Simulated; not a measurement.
# Which phonons couple to the electrons of Hf

Hf (space group Fm3̄m, No. 225), a = 4.416 Å. Computed with PBEsol: phonons by linear response on 4 × 4 × 4 wavevectors and couplings interpolated to a 20 × 20 × 20 mesh, at the computed lattice constants.

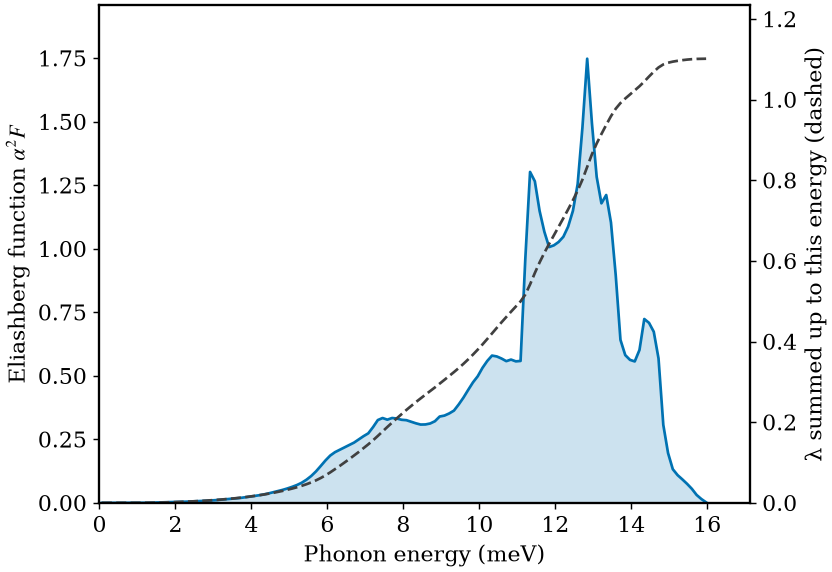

α²F counts the phonons at each energy, weighted by how strongly they scatter electrons at the Fermi level; λ is twice the integral of α²F(ω)/ω. The dashed line ends at λ = 1.10. Half of it comes from phonons under 11.4 meV. The logarithmic mean of the phonon energies, weighted by the coupling, is 10.2 meV. With μ* = 0.1 for the Coulomb repulsion the Allen–Dynes formula turns these numbers into a superconducting transition near 10 K, an estimate that depends strongly on λ and μ*. The density of states at the Fermi level is 0.73 per eV, spin and cell. Halving the mesh of the coupling within this run changes λ by 8 %, so it is settled no better than that.

Spin–orbit coupling is left out; with Hf in the crystal it can change these values noticeably.

This is not the usual form of Hf, which has the space group P6₃/mmc.

Measured cost: 6.5 min on 4 threads of Arm Neoverse V1, shared host (DFPT phonons and electron-phonon coupling, PBEsol, Hf, 1 atom, k-mesh 16×16×16, cutoff 420 eV, q-mesh 4×4×4, dense mesh 20×20×20).
